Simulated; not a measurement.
# Run report: Al, single-point calculation

- system: Al (1 atom in the cell)
- method: DFT, PBE, dispersion d3bj, plane waves, PAW, no spin polarisation

The structure derives from an entry of the Crystallography Open Database. Some settings of this run were made unusual or wrong on purpose. Figures and captions count atoms from 1; the log counts them from 0 in places.

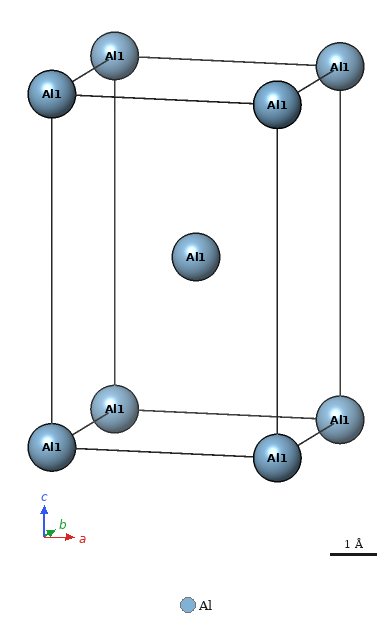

**Figure 1.** The structure as given in the input (ball-and-stick view of the cell 2 times as large as that of the calculation, set on its symmetry axes, seen slightly off an axis; atoms are numbered from 1 in the order of the input).

Input file
```yaml
crystal:
  lattice:
    - [0.0, 3.6126051, 3.91365553]
    - [3.6126051, 0.0, 3.91365553]
    - [3.6126051, 3.6126051, 0.0]
  atoms:
    - { symbol: Al, position: [0.0, 0.0, 0.0] }
basis:
  ecutwfc: 420
kpoints:
  mp_grid: { grid: [26, 26, 26] }
hamiltonian:
  xc: pbe
  dispersion: d3bj
scf:
  occupations: { method: gaussian, width: 0.15 }
  max_iter: 80
output:
  forces: true
  eigenvalues: true
  stress: true
```

Run as:
```bash
dft run input.yaml --threads 2 --pin off --max-ram 5120MiB --backend cpu --events-out ev --progress --plain --runs-dir out
```

The program's output
```
Engine: dft, x86_64-unknown-linux-gnu
Pseudopotentials: kind: paw
Pseudopotential: Al, paw, valence charge 3, recommended cutoff 420 eV (normal), Al.paw
Functional definition: PBE
  parameter kappa = 0.804
  parameter beta = 0.06672455060314922
  exchange = pbe_x(kappa = kappa, mu = beta*pi^2/3)
  correlation = pbe_c(beta = beta)
Crystal: 1 atoms, lattice volume = 102.154 Å³
Basis set: ecut = 420 eV, 1965 PW (Γ), exchange–correlation on 72×72×72 points (8 copies of the dense FFT grid, shifted against one another)
Bands: 6, of which v1, the nominal top of the filled ones, is band 2 counted from 1 (1 counted from 0)
Symmetry: 16 space group operations
Space group: I4/mmm (ITA 139), of the structure as read, at distance tolerance 4.7e-5 Å
k-points: 1330 of 17576
Non-local potential: Al, projectors of the file, l = 0: 2, l = 1: 2, l = 2: 1
PAW form: soft (Blöchl's): semilocal exchange-correlation on the pseudo side does not see the compensation charge
PAW one-centre angular grid: Al, 110 points (default); XC on 64 Gauss nodes
Initial density: superposition of atomic densities (neutral atoms: chi_scale 0, normalization atom), corrected by the library's trained network
Initial wavefunctions: pseudopotential atomic-orbital guess
Functional: x = pbe(κ = 0.804, μ = 0.2195149727645171), c = pbe(β = 0.06672455060314922)
SCF iter   1: F=—  HF=-534.822597 eV  |F-HF|=—  |Δ(HF+E_count)|=         —  Δρ=2.85e-3  dr2=2.86e-2  ethr=1.77e-3  ⟨swp⟩=6.2  Hψ=83838  notcnv=0
preconditioner: auto → none  [metal: Δε(μ)=0.002 eV  Ē_g=5.603 eV  σ=0.150 eV  W_gap=0.01  n_scr=8 (ndim 8)  ℏωp=6.4 eV  f_vac=0.000  D(μ)=3.50/eV (n_scr^D=26)  sad-step TF]
SCF iter   2: F=—  HF=-534.820983 eV  |F-HF|=—  |Δ(HF+E_count)|=   1.61e-3  Δρ=1.94e-3  dr2=1.39e-2  ethr=9.54e-4  ⟨swp⟩=1.0  Hψ=18620  notcnv=0
SCF iter   3: F=—  HF=-534.823453 eV  |F-HF|=—  |Δ(HF+E_count)|=   2.47e-3  Δρ=2.95e-4  dr2=2.43e-4  ethr=4.65e-4  ⟨swp⟩=2.3  Hψ=10061  notcnv=0
SCF iter   4: F=—  HF=-534.824005 eV  |F-HF|=—  |Δ(HF+E_count)|=   5.52e-4  Δρ=2.36e-5  dr2=2.21e-6  ethr=8.10e-6  ⟨swp⟩=2.0  Hψ=10308  notcnv=0
SCF iter   5: F=—  HF=-534.824017 eV  |F-HF|=—  |Δ(HF+E_count)|=   1.21e-5  Δρ=3.65e-6  dr2=3.29e-8  ethr=7.38e-8  ⟨swp⟩=2.0  Hψ=10365  notcnv=0  defer=17
SCF iter   6: F=-534.824017 eV  HF=-534.824017 eV  |F-HF|=1.63e-11  |Δ(HF+E_count)|=   4.93e-8  Δρ=3.24e-7  dr2=3.12e-10  ethr=1.10e-9  ⟨swp⟩=4.1  Hψ=47403  notcnv=0
SCF 1 converged in 6 iterations: F = -534.824017 eV  dr2 = 3.12e-10
  greatest PAW one-centre occupation: 0.600 electrons in one spin orbital (limit 2), on the Al atom at site 0 (counted from 0), in its partial waves of l = 0
```

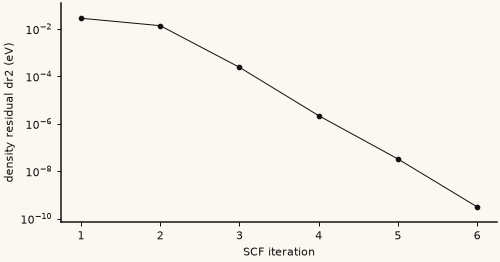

**Figure 2.** Convergence of the self-consistent field: density residual dr2 against the SCF iteration. The residual falls at every step.

```
SCF converged after 6 iterations
Free energy (F): -534.824017 eV
Harris-Foulkes:  -534.824017 eV  (|F-HF|=1.63e-11)
Internal energy: -534.784424 eV  (E = F + TS)
E sigma→0 (E₀):  -534.804221 eV
Entropy (-TS):   -0.039593 eV (-39.593 meV/atom)
Fermi energy:    -1.249544 eV
--- Per-component energies (eV) ---
  E_band       = -12.574563
  E_kinetic    = 14.329946
  E_local      = -25.269115  (includes V_loc(G=0)·N_el)
  E_nonlocal   = 11.766047
  E_hartree    = 5.706905
  E_xc         = -34.253389
  E_vxc        = -21.477631  (∫ρ·V_xc dr)
  E_paw        = -466.894088  (= ΣΔE_a)
  E_vpaw       = -3.337685  (= ΣTr[D̂ρ^β])
  E_aug_tail   = -0.000002  (compensation charges beyond the density's cutoff)
  E_ewald      = -40.030124
  E_disp       = -0.140603  (pairwise vdW)
  E_smearing   = -0.039593  (= −TS)
  E_closure    = -0.000000  (closes the sum)
  Σ components = -534.824017   (vs F -534.824017, Δ=0.00e0)
--- Forces (eV/Å), atoms counted from 1 ---
  atom   1  Al     0.00000000     0.00000000     0.00000000
  max |Σ_I F_I| component: 2.47e-32 eV/Å
--- Stress (GPa, compression-positive) ---
       -2.081071       0.000000       0.000000
        0.000000      -2.081071       0.000000
        0.000000       0.000000      -1.987978
  P = ⅓ Tr σ = -2.0500 GPa (-20.500 kbar)
--- Band table (eV; the first three rows and the last of 1330) ---
  k-point 0: bands = ["-6.1201", "0.5902", "0.6440", "0.6440", "2.3343", "4.5946"]
  k-point 1: bands = ["-6.1138", "0.5505", "0.6107", "0.6413", "2.3948", "4.5975"]
  k-point 2: bands = ["-6.0950", "0.3858", "0.5827", "0.6333", "2.5479", "4.5807"]
  k-point 1329: bands = ["-5.4894", "-1.5763", "-0.0347", "-0.0347", "2.3345", "2.9758"]
```

What the run reported

| quantity | value |
| --- | --- |
| outcome | converged |
| space group (tolerance 0.01 Å) | I4/mmm (139) |
| electrons treated | 3 |
| free energy | −534.8240 eV |
| Fermi energy | −1.250 eV |
| gap on the k-point mesh | none (metallic) |
| pressure | −2.05 GPa |
| largest force (length of the vector) | under 0.001 eV/Å |
| hardware | 2 threads of Intel Xeon @ 2.70GHz, 189 GiB of memory available, shared host |
| wall time | 23 s (CPU time 43 s) |
| peak memory | 1.2 GiB |

What went wrong

A setting was made wrong on purpose: a lattice typed in bohr (`crystal.lattice`). Numbers in bohr are read as ångström, so the cell is 1.89 times too large and the atoms hardly bond. The program still converged, but the numbers can't be taken as results for the intended system.
